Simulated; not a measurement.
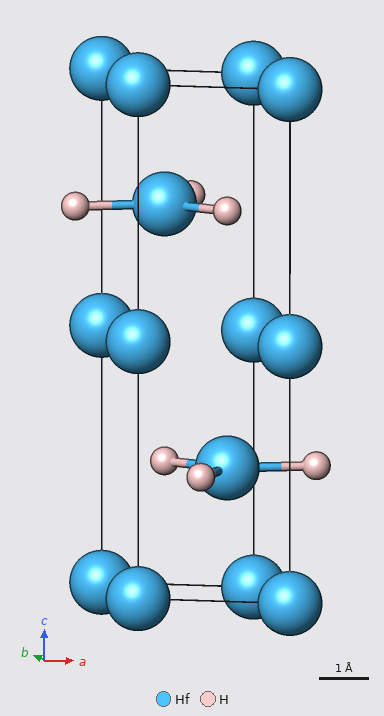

This ball-and-stick model is shown slightly off an axis. The conventional unit cell is outlined; an atom on or near a face, edge or corner is repeated at each equivalent position. A few atoms beyond the faces are included. Cell: a = 3.29 Å, b = 3.29 Å, c = 10.72 Å, α = 90.00°, β = 90.00°, γ = 120.00°.

The model was built from a structure type filled with these elements by a generator (whether the compound takes this form wasn't checked). Earlier steps of the study, as a rule a relaxation of our own, may have changed the cell and positions, so they can lie some per cent off the listed ones. It went into a calculation with the program.

Q: What structure is drawn here?

A: The structure is one of Hf2H. It is primitive hexagonal, space group P6_3/mmc (No. 194). Structure type: Ni₂In type. Cell content: 4 Hf, 2 H, that is 2 formula units. H bonds to three Hf in a trigonal planar arrangement at about 1.9 Å. Hf takes two kinds of site: 2a with no bonds drawn; 2d with three H in a trigonal planar arrangement at about 1.9 Å. Not all metal-metal contacts are counted. The bonds build HfH layers parallel to (001); some Hf atoms get no bond from the drawing's distance rule.

Level of theory and settings: DFT PBE, scalar-relativistic, plane waves, PAW, plane-wave cutoff 420 eV, a 12×12×4 mesh of k-points, Gaussian smearing of 0.1 eV, no spin polarisation.

Q: Predict the gap.

A: A metal: bands cross the Fermi level.

Q: How charged are the atoms, by the Bader scheme?

A: Hf +0.17 to +0.63 e; H -0.80 e.

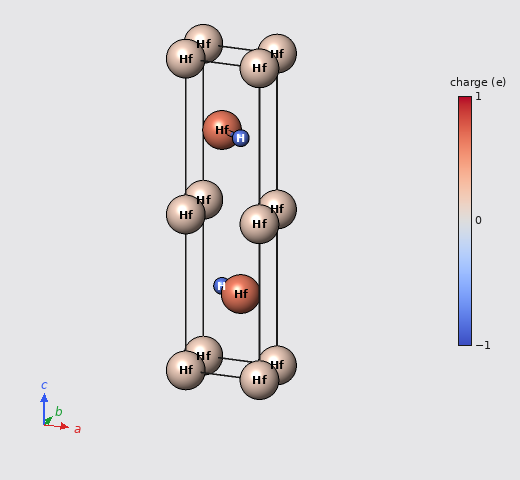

The atoms coloured by those charges. The run's cell of 6 atoms is drawn.

Q: Is the structure relaxed at this level of theory?

A: Yes. All forces vanish to within 0.01 eV/Å. The pressure is 0.0 GPa, close to zero.

The PBE single point behind this (6 atoms in its input) needed 3.1 min of wall time on one thread of Arm Neoverse N1, with a peak memory of 0.72 GiB. The command was `dft run input.yaml --threads 1 --pin off --max-ram 2560MiB --backend cpu --events-out ev --progress --plain --runs-dir out`. The host was shared with other jobs. The program was a development build.
